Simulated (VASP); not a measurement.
# Zn: density of states

Zinc (Zn), hexagonal, space group P6₃/mmc (No. 194), with a = 2.654 Å and c = 4.956 Å. Calculated in VASP with the PBE functional (14 × 14 × 7 k-points). The cell was relaxed with PBE. Zero is the Fermi level.

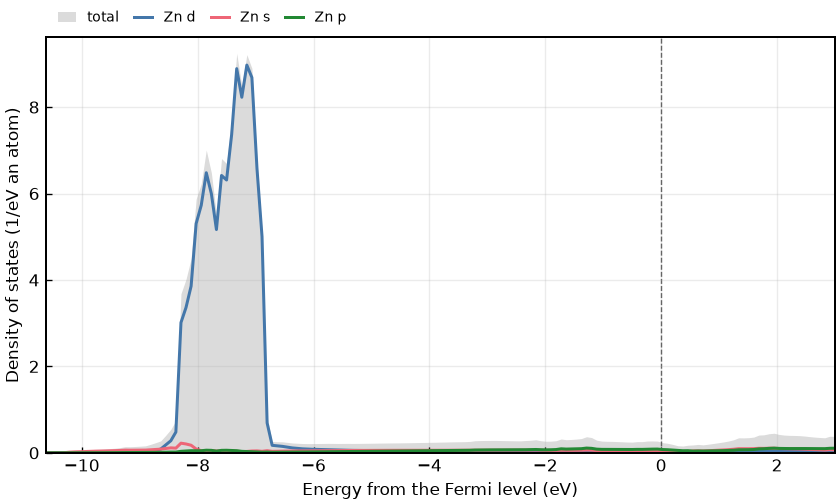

The density of states at the Fermi level is 0.24 per eV and atom. Free of electron–phonon enhancement, the electronic heat capacity that goes with it has γ = 0.57 mJ/(mol K²). The filled states reach without a break from zero down to about −10.1 eV and hold 12 electrons an atom; taken together they are mostly Zn d (about 80 %). Of the uppermost eV alone Zn d makes up only about 10 %. Shares are parts of the total, and like the curves by orbital they count only what lies inside spheres round the atoms.

Cost of the run (VASP, SCF and DOS, PBE, Zn, 2 atoms, k-mesh 14×14×7, cutoff 400 eV): 11 s of wall time on 2 MPI ranks of Intel Xeon Platinum 8488C (Sapphire Rapids), shared host.
